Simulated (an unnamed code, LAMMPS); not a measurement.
# A ladder of settings on glassy 79P2O5-21K2O (mol %) (117 atoms)

Aim: see how far forces, energy, pressure and gap of glassy 79P2O5-21K2O (mol %) (117 atoms) move when the settings change, and what each change costs. A setting counts as converged where the r.m.s. difference of forces stays under 1 % of the r.m.s. force.

Calculated with the unnamed code; Kohn-Sham DFT, PBE, PAW (set soft_2), plane waves.

### Step 1. Starting point

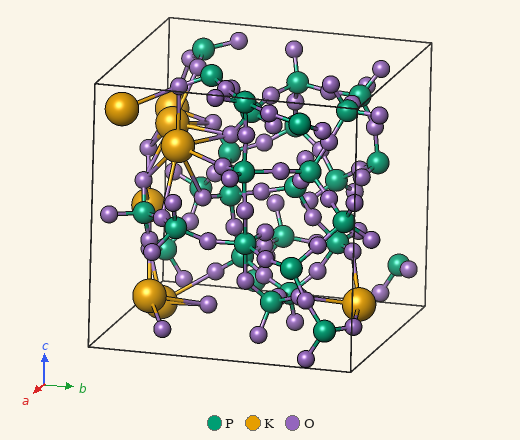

Start, viewed slightly off an axis; phosphorus teal, potassium orange, oxygen purple. Bonds to atoms that aren't drawn are left out. Some periodic images of atoms are drawn too.

The cell holds 117 atoms: 30 P, 8 K and 79 O. Its edges and angles: a = 11.811 Å, b = 11.811 Å, c = 11.811 Å, α = 90.0°, β = 90.0°, γ = 90.0°. 117 atoms (30 P, 8 K, 79 O) placed at random at 2.42 g/cm³, melted at 4000 K for 10 ps at fixed volume with the Morse and Coulomb pair potential with partial charges (Pedone, Malavasi, Menziani, Cormack and Segre, J. Phys. Chem. B 110, 11780 (2006)). Quenched from 4000 K to 300 K at 10 K/ps and fixed volume, held 10 ps at zero pressure, then minimised at fixed cell.

Before any run, some limits are plain. The quench rate of 10 K/ps is many orders above laboratory rates, so the cell is likely richer in defects and strain than a real sample. The network of bonds at the start is that of the classical potential that made the cell, and needn't be the one that DFT or experiment would give. Only the Γ point is sampled, in a cell whose shortest periodic width is 12 Å.

### Step 2. How the cell was made

A classical potential supplies the starting structure, since it reaches far longer times than DFT.

This step: classical MD, Morse and Coulomb pair potential with partial charges (Pedone, Malavasi, Menziani, Cormack and Segre, J. Phys. Chem. B 110, 11780 (2006)) (LAMMPS 22 Jul 2025 - Update 4).

File in.lmp:

```
# melt-quench of P30K8O79
units metal
atom_style charge
boundary p p p
region box block 0 11.9819 0 11.9819 0 11.9819
create_box 3 box
mass 1 30.9738   # P
mass 2 39.0983   # K
mass 3 15.9990   # O
create_atoms 1 random 30 793037 NULL overlap 1.5 maxtry 2000
create_atoms 2 random 8 793044 NULL overlap 1.5 maxtry 2000
create_atoms 3 random 79 793051 NULL overlap 1.5 maxtry 2000
pair_style hybrid/overlay pedone 5.5 coul/long 8.0
pair_coeff * * coul/long
pair_coeff 1 3 pedone 0.831326 2.585833 1.800790 1   # P-O
pair_coeff 2 3 pedone 0.011612 2.062605 3.305308 5   # K-O
pair_coeff 3 3 pedone 0.042395 1.379316 3.618701 22   # O-O
set type 1 charge 3
set type 2 charge 0.6
set type 3 charge -1.2
kspace_style pppm 1.0e-4
neigh_modify delay 0 every 1 check yes
thermo_style custom step time temp pe press density
thermo_modify norm yes
timestep 0.002
thermo 100
min_style cg
minimize 1e-4 1e-4 200 2000
reset_timestep 0
velocity all create 4000 793038 mom yes dist gaussian
fix lim all nve/limit 0.05
fix lan all langevin 4000 4000 0.2 793039 zero yes
thermo 500
run 1000 post no
# [... 10 lines left out ...]
thermo 1666
fix md all npt temp 300 300 0.2 iso 0 0 2
run 5000 post no
unfix md
thermo 100
min_style cg
minimize 0 1e-3 2000 20000
write_dump all custom glass.dump id type xs ys zs modify sort id
```

Launch:

```console
$ lmp -in in.lmp -log none -nocite
```

Numbers of over 12 decimals in the logs are rounded to 6 here.

Output:

```text
LAMMPS (22 Jul 2025 - Update 4)
Created orthogonal box = (0 0 0) to (11.9819 11.9819 11.9819)
Created 30 atoms
Created 8 atoms
Created 79 atoms
PPPM initialization ...
  G vector (1/distance) = 0.39399706
  grid = 15 15 15
  estimated relative force accuracy = 4.172022e-05
   Step          Time           Temp          PotEng         Press         Density
         0   0              0             -4.0909604      587079.02      2.4190199
        78   0.156          0             -20.573086      11409.07       2.4190199
78 steps with 117 atoms
Minimization stats:
  Stopping criterion = energy tolerance
  Energy initial, next-to-last, final =
     -4.09096039114841  -20.5711412202459   -20.573085678872
  Force two-norm initial, final = 420.73205 5.8294577
  Iterations, force evaluations = 78 97
   Step          Time           Temp          PotEng         Press         Density
         0   0              4000          -20.573086      48650.354      2.4190199
       500   1              1674.8481     -20.477516     -21480.089      2.4190199
      1000   2              1779.1655     -20.505996      20224.777      2.4190199
1000 steps with 117 atoms
   Step          Time           Temp          PotEng         Press         Density
[... 2 lines left out ...]
      2499   4.998          4264.6959     -20.297919      25263.41       2.4190199
      3332   6.664          4416.3609     -20.282489      46516.912      2.4190199
      4165   8.33           4257.6144     -20.164532      54458.311      2.4190199
      4998   9.996          4262.4717     -20.265439      65194.879      2.4190199
      5831   11.662         4008.0781     -20.318816      3355.8872      2.4190199
[... 1 line left out ...]
5000 steps with 117 atoms
   Step          Time           Temp          PotEng         Press         Density
[... 12 lines left out ...]
185000 steps with 117 atoms
   Step          Time           Temp          PotEng         Press         Density
[... 3 lines left out ...]
    194922   389.844        297.99749     -20.825978      11296.676      2.469279
    196000   392            292.96197     -20.820709      2402.3326      2.5258677
5000 steps with 117 atoms
   Step          Time           Temp          PotEng         Press         Density
    196000   392            292.96197     -20.820711      2400.6409      2.5258677
    196021   392.042        292.96197     -20.863171      3142.4792      2.5258677
21 steps with 117 atoms
Minimization stats:
  Stopping criterion = linesearch alpha is zero
  Energy initial, next-to-last, final =
     -20.8207113647941  -20.8631711655581  -20.8631711655581
  Force two-norm initial, final = 20.552544 0.90745124
  Iterations, force evaluations = 21 75
```

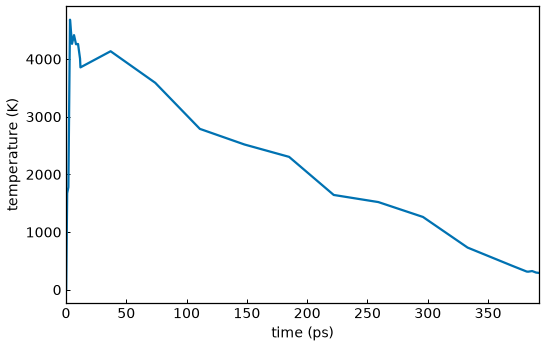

Temperature against time.

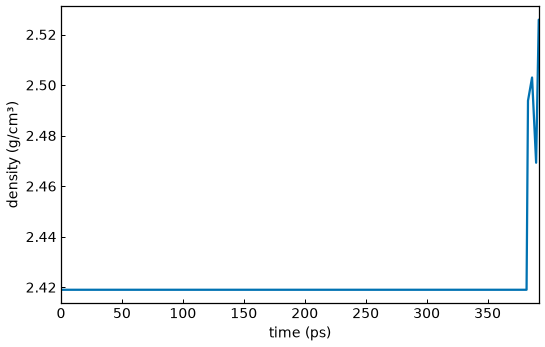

Density, plotted against time.

### Step 3. Plane-wave single point

The first run fixes the reference, at a cutoff of 420 eV.

File input.yaml:

```yaml
crystal:
  lattice:
    - [11.81051, 0.0, 0.0]
    - [0.0, 11.81051, 0.0]
    - [0.0, 0.0, 11.81051]
  atoms:
    - { symbol: P, position: [0.10516, 0.52006, 0.66543] }
    - { symbol: P, position: [0.8765, 0.28692, 0.44955] }
    - { symbol: P, position: [0.19906, 0.0631, 0.17663] }
    - { symbol: P, position: [0.83731, 0.52902, 0.67493] }
    - { symbol: P, position: [0.85762, 0.53285, 0.94538] }
    - { symbol: P, position: [0.31186, 0.89382, 0.61289] }
    - { symbol: P, position: [0.67802, 0.73755, 0.65619] }
    - { symbol: P, position: [0.48716, 0.61914, 0.1348] }
    - { symbol: P, position: [0.96477, 0.75494, 0.36259] }
    - { symbol: P, position: [0.26153, 0.56673, 0.8734] }
    - { symbol: P, position: [0.9996, 0.89673, 0.14656] }
    - { symbol: P, position: [0.81671, 0.90995, 0.51741] }
    - { symbol: P, position: [0.97328, 0.77555, 0.9145] }
    - { symbol: P, position: [0.18349, 0.18344, 0.94382] }
    - { symbol: P, position: [0.18159, 0.70091, 0.49553] }
    - { symbol: P, position: [0.12283, 0.48734, 0.24702] }
    - { symbol: P, position: [0.58564, 0.84854, 0.87533] }
    - { symbol: P, position: [0.43728, 0.78332, 0.33019] }
    - { symbol: P, position: [0.68045, 0.11032, 0.44071] }
    - { symbol: P, position: [0.48976, 0.45736, 0.80977] }
    - { symbol: P, position: [0.37118, 0.40386, 0.22511] }
    - { symbol: P, position: [0.7462, 0.62154, 0.16697] }
    - { symbol: P, position: [0.08176, 0.15841, 0.38917] }
    - { symbol: P, position: [0.32196, 0.82192, 0.86301] }
    - { symbol: P, position: [0.81583, 0.53568, 0.39834] }
    - { symbol: P, position: [0.47562, 0.62708, 0.53753] }
    - { symbol: P, position: [0.2123, 0.30022, 0.57026] }
    - { symbol: P, position: [0.02441, 0.35595, 0.0418] }
    - { symbol: P, position: [0.65545, 0.34762, 0.97808] }
    - { symbol: P, position: [0.44986, 0.37424, 0.47562] }
    - { symbol: K, position: [0.4241, 0.05566, 0.39993] }
    - { symbol: K, position: [0.47296, 0.12531, 0.05048] }
    - { symbol: K, position: [0.67124, 0.23042, 0.70328] }
    - { symbol: K, position: [0.67382, 0.93549, 0.17026] }
    - { symbol: K, position: [0.82858, 0.05766, 0.86613] }
    - { symbol: K, position: [0.76566, 0.16298, 0.15124] }
    - { symbol: K, position: [0.07449, 0.0394, 0.67776] }
    - { symbol: K, position: [0.43758, 0.14283, 0.72223] }
    - { symbol: O, position: [0.18729, 0.1315, 0.067] }
    - { symbol: O, position: [0.0908, 0.60714, 0.22604] }
    - { symbol: O, position: [0.47694, 0.37751, 0.71196] }
    - { symbol: O, position: [0.79395, 0.53432, 0.25122] }
    - { symbol: O, position: [0.61216, 0.08684, 0.54457] }
    - { symbol: O, position: [0.87121, 0.83506, 0.86928] }
    - { symbol: O, position: [0.55814, 0.56101, 0.785] }
    - { symbol: O, position: [0.75956, 0.42741, 0.66667] }
    - { symbol: O, position: [0.15675, 0.23186, 0.47037] }
    - { symbol: O, position: [0.54564, 0.29512, 0.48276] }
    - { symbol: O, position: [0.77501, 0.65309, 0.67422] }
    - { symbol: O, position: [0.53189, 0.86631, 0.32888] }
    - { symbol: O, position: [0.14641, 0.1381, 0.27612] }
    - { symbol: O, position: [0.37704, 0.63557, 0.61842] }
    - { symbol: O, position: [0.33247, 0.33375, 0.52493] }
    - { symbol: O, position: [0.7548, 0.43054, 0.95979] }
    - { symbol: O, position: [0.95679, 0.4474, 0.97802] }
    - { symbol: O, position: [0.07798, 0.44308, 0.35777] }
    - { symbol: O, position: [0.43787, 0.50561, 0.17964] }
    - { symbol: O, position: [0.55385, 0.39575, 0.90743] }
    - { symbol: O, position: [0.90518, 0.63961, 0.37167] }
    - { symbol: O, position: [0.63017, 0.79526, 0.98093] }
    - { symbol: O, position: [0.28126, 0.0104, 0.57657] }
    - { symbol: O, position: [0.77813, 0.73704, 0.20636] }
    - { symbol: O, position: [0.63637, 0.79538, 0.76443] }
    - { symbol: O, position: [0.07121, 0.77716, 0.8345] }
    - { symbol: O, position: [0.00075, 0.82903, 0.03438] }
    - { symbol: O, position: [0.2113, 0.53586, 0.98407] }
    - { symbol: O, position: [0.21352, 0.23506, 0.67622] }
    - { symbol: O, position: [0.68648, 0.23359, 0.93392] }
    - { symbol: O, position: [0.93775, 0.29164, 0.55961] }
    - { symbol: O, position: [0.29784, 0.87477, 0.74386] }
    - { symbol: O, position: [0.24958, 0.45225, 0.24115] }
    - { symbol: O, position: [0.45418, 0.82814, 0.86654] }
    - { symbol: O, position: [0.07646, 0.74286, 0.42956] }
    - { symbol: O, position: [0.80119, 0.59126, 0.05324] }
    - { symbol: O, position: [0.36728, 0.4948, 0.84385] }
    - { symbol: O, position: [0.69498, 0.57772, 0.41452] }
    - { symbol: O, position: [0.05037, 0.04475, 0.43221] }
    - { symbol: O, position: [0.73117, 0.82744, 0.57534] }
    [... 33 atom lines left out ...]
    - { symbol: O, position: [0.12805, 0.62399, 0.59045] }
    - { symbol: O, position: [0.10175, 0.11111, 0.88046] }
    - { symbol: O, position: [0.47529, 0.49857, 0.50691] }
    - { symbol: O, position: [0.36247, 0.30042, 0.15609] }
    - { symbol: O, position: [0.3213, 0.82856, 0.35031] }
    - { symbol: O, position: [0.59943, 0.97447, 0.8728] }
kpoints:
  mp_grid: { grid: [1, 1, 1] }
hamiltonian:
  xc: pbe
scf:
  occupations: { method: fixed }
output:
  forces: true
  stress: true
  populations: intrinsic
  dos:
    method: { smearing: { sigma: 0.08 } }
    de: 0.1
    projected: { site_lists: { K: [K], O: [O], P: [P] } }
  eigenvalues: true
  write_density: true
  write_potential: true
  volumetric_format: npy
  elf: true
```

Launch:

```console
$ dft run input.yaml --threads 4 --pin off --max-ram 8192MiB --backend cpu --events-out ev --progress --plain --runs-dir out
```

Output:

```text
Engine: dft, aarch64-unknown-linux-gnu
Pseudopotentials: kind: paw
Pseudopotential: P, paw, valence charge 5, recommended cutoff 420 eV (normal), P.paw
Pseudopotential: K, paw, valence charge 9, recommended cutoff 420 eV (normal), K.paw
Pseudopotential: O, paw, valence charge 6, recommended cutoff 420 eV (normal), O.paw
[... 5 lines on functional and potentials left out ...]
Crystal: 117 atoms, lattice volume = 1647.426 Å³
Basis set: ecut = 420 eV, 32231 PW (Γ), exchange–correlation on 160×160×160 points (8 copies of the dense FFT grid, shifted against one another)
Bands: 465, of which v1, the nominal top of the filled ones, is band 348 counted from 1 (347 counted from 0)
Symmetry: 1 space group operations
Space group: P1 (ITA 1), of the structure as read, at distance tolerance 1.2e-4 Å
k-points: 1
[... 7 lines on functional and potentials left out ...]
Initial density: superposition of atomic densities (neutral atoms: chi_scale 0, normalization atom), corrected by the library's trained network
Initial wavefunctions: pseudopotential atomic-orbital guess
Functional: x = pbe(κ = 0.804, μ = 0.219515), c = pbe(β = 0.066725)
SCF iter   1: F=—  HF=-79820.316599 eV  |F-HF|=—  |Δ(HF+E_count)|=         —  Δρ=5.99e-3  dr2=8.84e-1  ethr=1.77e-3  ⟨swp⟩=6.0  Hψ=1887  notcnv=0  defer=115
preconditioner: auto → Resta (q_TF=auto, 2.363 Å⁻¹)  ε∞=3.1  [insulator: Δε(μ)=2.327 eV  Ē_g=16.634 eV  n_scr=364 (ndim 8)  ℏωp=23.9 eV  f_vac=0.185  ε∞_Penn≈3.1]
SCF iter   2: F=—  HF=-79820.112494 eV  |F-HF|=—  |Δ(HF+E_count)|=   2.04e-1  Δρ=3.29e-3  dr2=1.90e-1  ethr=1.27e-4  ⟨swp⟩=3.0  Hψ=814  notcnv=0  defer=115
SCF iter   3: F=—  HF=-79820.068777 eV  |F-HF|=—  |Δ(HF+E_count)|=   4.37e-2  Δρ=1.36e-3  dr2=6.55e-2  ethr=2.72e-5  ⟨swp⟩=3.0  Hψ=650  notcnv=0  defer=115
SCF iter   4: F=—  HF=-79820.047733 eV  |F-HF|=—  |Δ(HF+E_count)|=   2.10e-2  Δρ=6.16e-4  dr2=6.33e-3  ethr=9.42e-6  ⟨swp⟩=4.0  Hψ=655  notcnv=0  defer=115
SCF iter   5: F=—  HF=-79820.046901 eV  |F-HF|=—  |Δ(HF+E_count)|=   8.32e-4  Δρ=2.94e-4  dr2=1.27e-3  ethr=9.10e-7  ⟨swp⟩=3.0  Hψ=932  notcnv=0  defer=115
SCF iter   6: F=—  HF=-79820.046807 eV  |F-HF|=—  |Δ(HF+E_count)|=   9.40e-5  Δρ=9.71e-5  dr2=1.20e-4  ethr=1.83e-7  ⟨swp⟩=3.0  Hψ=645  notcnv=0  defer=115
SCF iter   7: F=—  HF=-79820.046829 eV  |F-HF|=—  |Δ(HF+E_count)|=   2.18e-5  Δρ=4.22e-5  dr2=2.38e-5  ethr=1.72e-8  ⟨swp⟩=3.0  Hψ=779  notcnv=0  defer=115
SCF iter   8: F=—  HF=-79820.046989 eV  |F-HF|=—  |Δ(HF+E_count)|=   1.60e-4  Δρ=1.30e-5  dr2=2.43e-6  ethr=3.41e-9  ⟨swp⟩=3.0  Hψ=715  notcnv=0  defer=115
SCF iter   9: F=—  HF=-79820.046990 eV  |F-HF|=—  |Δ(HF+E_count)|=   1.25e-6  Δρ=5.50e-6  dr2=4.34e-7  ethr=3.49e-10  ⟨swp⟩=3.0  Hψ=776  notcnv=0  defer=115
SCF iter  10: F=-79820.046990 eV  HF=-79820.046990 eV  |F-HF|=1.52e-8  |Δ(HF+E_count)|=   8.64e-8  Δρ=2.48e-6  dr2=8.75e-8  ethr=1.44e-11  ⟨swp⟩=33.0  Hψ=6038  notcnv=0
SCF 1 converged in 10 iterations: F = -79820.046990 eV  dr2 = 8.75e-8
  greatest PAW one-centre occupation: 0.988 electrons in one spin orbital (limit 2), on the K atom at site 30 (counted from 0), in its partial waves of l = 0
WARN: The input density's exchange-correlation potential varies sharply where the density is thin. Do not read a vacuum level from v_tot or v_xc, or from such a field of the output density. On a cell that repeats whose density bears no net charge and no dipole along the vacuum's axis use v_es (v_loc + v_h of the components); [...]
SCF converged after 10 iterations
Free energy (F): -79820.046990 eV
Harris-Foulkes:  -79820.046990 eV  (|F-HF|=1.52e-8)
Internal energy: -79820.046990 eV  (E = F + TS)
E sigma→0 (E₀):  -79820.046990 eV
Fermi energy:    4.260970 eV
--- Per-component energies (eV) ---
  E_band       = -4135.842798
  E_kinetic    = 18462.964017
  E_local      = -50812.578086  (includes V_loc(G=0)·N_el)
  E_nonlocal   = 4810.277365
  E_hartree    = 18706.781848
  E_xc         = -8815.241557
  E_vxc        = -10659.508551  (∫ρ·V_xc dr)
  E_paw        = -35880.277958  (= ΣΔE_a)
  E_vpaw       = -3350.771561  (= ΣTr[D̂ρ^β])
  E_aug_tail   = 0.200197  (compensation charges beyond the density's cutoff)
  E_ewald      = -26292.172817
  E_smearing   = -0.000000  (= −TS)
  E_closure    = -0.000000  (closes the sum)
  Σ components = -79820.046990   (vs F -79820.046990, Δ=0.00e0)
--- Forces (eV/Å), atoms counted from 1 ---
  atom   1  P      0.30415851     1.35003190    -0.28069278
  atom   2  P      2.95551020     0.98323051     3.89929510
  atom   3  P      1.29273613     0.38332448    -0.49333219
  atom   4  P     -3.46611334    -3.46217702    -2.46388612
  atom   5  P     -0.74457943     0.31130092    -0.42018789
  atom   6  P      5.01090647     0.65706456    -1.39615452
  atom   7  P      0.43925765    -1.65291706     0.59679360
  atom   8  P     -1.35968679     0.80504195    -2.69420449
  atom   9  P     -0.72040934    -3.16023960     0.77585848
  atom  10  P      0.56904230    -0.79969062     3.82422566
  atom  11  P     -2.48629641     2.36272039    -2.71796116
  atom  12  P      1.45906305     2.26667734     2.88620186
  atom  13  P     -1.03364602    -0.30829445    -4.79574769
  atom  14  P     -0.40923977    -1.50391530    -2.32696651
[...]
atom 116  O      0.05514370    -0.11511442    -0.64041822
  atom 117  O      0.31649411     1.42503221    -0.91156857
  max |Σ_I F_I| component: 1.20e-4 eV/Å
--- Stress (GPa, compression-positive) ---
        3.529792      -0.055579       0.244680
       -0.055579       3.331729      -0.446684
        0.244682      -0.446685       3.594605
  P = ⅓ Tr σ = 3.4854 GPa (34.854 kbar)
--- Band table (eV) ---
  k-point 0: bands = ["-25.2703", "-25.2509", "-25.2039", "-25.1784", [... 449 levels ...], "12.8610", "12.8681", "12.8880", "12.9298", "12.9665", "12.9755", "13.0465", "13.0654", "13.0853", "13.1173", "13.1799", "13.2121"]
--- intrinsic populations: 117 sites ---
  site symbol       q [e]
     0      P      2.7012
     1      P      2.7935
     2      P      2.7776
[...]
116      O      7.0634
  spilling = 0.000000 (of n_electrons = 696.000000)
```

Elapsed: 49 s, on 4 threads of Arm Neoverse V1, shared host; peak memory 2.3 GiB.

The program notes that the exchange-correlation potential is rough where the density is thin.

The run gave:

| Quantity | Value |
| --- | --- |
| free energy | -79820.0470 eV |
| free energy per atom | -682.2226 eV/atom |
| SCF cycles | 10 |
| pressure | 3.485 GPa |
| r.m.s. force component | 1.443 eV/Å |
| longest force | 6.395 eV/Å |
| Fermi energy | 4.261 eV |
| gap (highest filled to lowest empty level) | 1.684 eV |

The r.m.s. force component of 1.4 eV/Å and the pressure of 3.5 GPa set the scale for the differences below.

### Step 4. Functional LDA

LDA has no gradient correction and tends to overbind.

This step: Kohn-Sham DFT, LDA, PAW (set soft_2), plane waves (unnamed code).

input.yaml, the sections that differ from step 3:

```yaml
hamiltonian:
  xc: lda
output:
  forces: true
  stress: true
  populations: intrinsic
  dos:
    method: { smearing: { sigma: 0.15 } }
    de: 0.1
    projected: { site_lists: { K: [K], O: [O], P: [P] } }
  eigenvalues: true
# crystal, kpoints, scf: as in step 3
```

Output:

```text
[...]
Crystal: 117 atoms, lattice volume = 1647.426 Å³
Basis set: ecut = 420 eV, 32231 PW (Γ)
Bands: 465, of which v1, the nominal top of the filled ones, is band 348 counted from 1 (347 counted from 0)
Symmetry: 1 space group operations
[...]
k-points: 1
[...]
SCF iter   1: F=—  HF=-77641.638460 eV  |F-HF|=—  |Δ(HF+E_count)|=         —  Δρ=1.25e-2  dr2=2.46e0  ethr=1.77e-3  ⟨swp⟩=6.0  Hψ=1887  notcnv=0  defer=115
[...]
SCF iter  10: F=—  HF=-77640.849151 eV  |F-HF|=—  |Δ(HF+E_count)|=   1.56e-7  Δρ=2.76e-6  dr2=1.38e-7  ethr=2.29e-10  ⟨swp⟩=3.0  Hψ=633  notcnv=0  defer=112
SCF iter  11: F=-77640.849151 eV  HF=-77640.849151 eV  |F-HF|=2.25e-8  |Δ(HF+E_count)|=   9.55e-8  Δρ=1.90e-6  dr2=5.24e-8  ethr=1.44e-11  ⟨swp⟩=26.0  Hψ=3885  notcnv=0
SCF 1 converged in 11 iterations: F = -77640.849151 eV  dr2 = 5.24e-8
[...]
SCF converged after 11 iterations
Free energy (F): -77640.849151 eV
[...]
Internal energy: -77640.849151 eV  (E = F + TS)
E sigma→0 (E₀):  -77640.849151 eV
Fermi energy:    3.887533 eV
[...]
Σ components = -77640.849151   (vs F -77640.849151, Δ=0.00e0)
--- Forces (eV/Å), atoms counted from 1 ---
  atom   1  P      0.31442987     1.38983452    -0.32462652
  atom   2  P      3.00377995     0.95966269     3.91697830
  atom   3  P      1.33685134     0.42175755    -0.48708204
  atom   4  P     -3.50520201    -3.45547709    -2.42323927
[...]
atom 117  O      0.25930045     0.68948363    -0.85905287
  max |Σ_I F_I| component: 8.20e-5 eV/Å
--- Stress (GPa, compression-positive) ---
       -3.547313      -0.096727       0.307655
       -0.096727      -3.699663      -0.517546
        0.307655      -0.517546      -3.472022
  P = ⅓ Tr σ = -3.5730 GPa (-35.730 kbar)
--- Band table (eV) ---
[...]
--- intrinsic populations: 117 sites ---
  site symbol       q [e]
     0      P      2.7356
     1      P      2.8262
     2      P      2.8108
[...]
116      O      7.0501
  spilling = -0.000000 (of n_electrons = 696.000000)
```

Run time: 44 s. Hardware: 4 threads; peak memory 2.2 GiB; 2.8 min of CPU time.

Forces differ from the reference by 230 meV/Å r.m.s., 16 % of their size; the pressure by -7.1 GPa and the gap by +0.0086 eV.

(Part 1 of 3 ends here.)

[Logs are printed without paths, hosts, clocks, repeated set-up lines and the standing remarks that a program may print on its own settings, such as how far it seeks lower states.]

[Hosts, paths, dates, database ids (printed as entryN), source tags and the programs' standing remarks are cut or masked in the printed files.]
